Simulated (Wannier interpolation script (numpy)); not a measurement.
# Spin Hall conductivity of AgPt by two programs

AgPt in the hexagonal space group P6̄m2; a = 2.783 Å and c = 4.795 Å. The same cell went through two programs with PBE and spin–orbit coupling: the unnamed code with soft PAW potentials and a cutoff of 420 eV, Quantum ESPRESSO with norm-conserving potentials and 966 eV. Both sets of Wannier functions (6 × 6 × 3 k-points) were summed by one script, so the plot compares the states and their Wannier functions, not the sum. In σ^z_xy the upper letter is the direction of the spin, the lower ones those of current and field. The unit, (ħ/e) S/cm, gives half the numbers of ħ/2e. Here x lies along a and z along c.

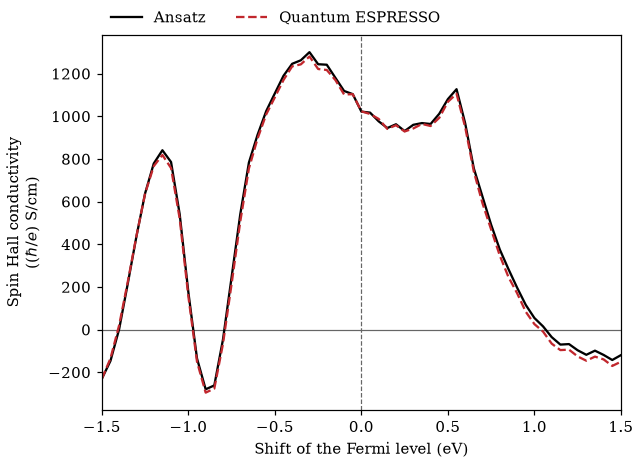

At the Fermi level the spin Hall conductivity σ^z_xy is 1020 with the unnamed code and 1020 (ħ/e) S/cm with Quantum ESPRESSO. Over the range shown the curves lie at most 37 (ħ/e) S/cm apart, at +0.85 eV, or 3 % of the largest value. Only the intrinsic part is computed, which comes from the bands of the perfect crystal; scattering at impurities adds to it in experiment. Whether AgPt takes this structure at room conditions isn't tested here.

Wall times in the study that this comes from, which may hold more runs than are used here (PBE, spin-orbit, AgPt, 2 atoms), on shared hosts:

| program | run | k-mesh | cutoff | hardware | wall time |
| --- | --- | --- | --- | --- | --- |
| Wannier interpolation script | sums over meshes up to 102×102×51 | 6×6×3 | 420 eV | 4 threads of Arm Neoverse V1 | 94 s |
| Quantum ESPRESSO's pw.x | SCF | 9×9×5 | 966 eV | 4 MPI ranks of Arm Neoverse V1 | 45 s |
| Quantum ESPRESSO's pw.x | states at fixed density | 6×6×3 | 966 eV | 4 MPI ranks of Arm Neoverse V1 | 3 min |
| Wannier interpolation script | sums over meshes up to 102×102×51 | 6×6×3 | 966 eV | 4 threads of Arm Neoverse V1 | 67 s |

Each time is that of one step. Some steps read the files of earlier runs, which need not all be listed here.
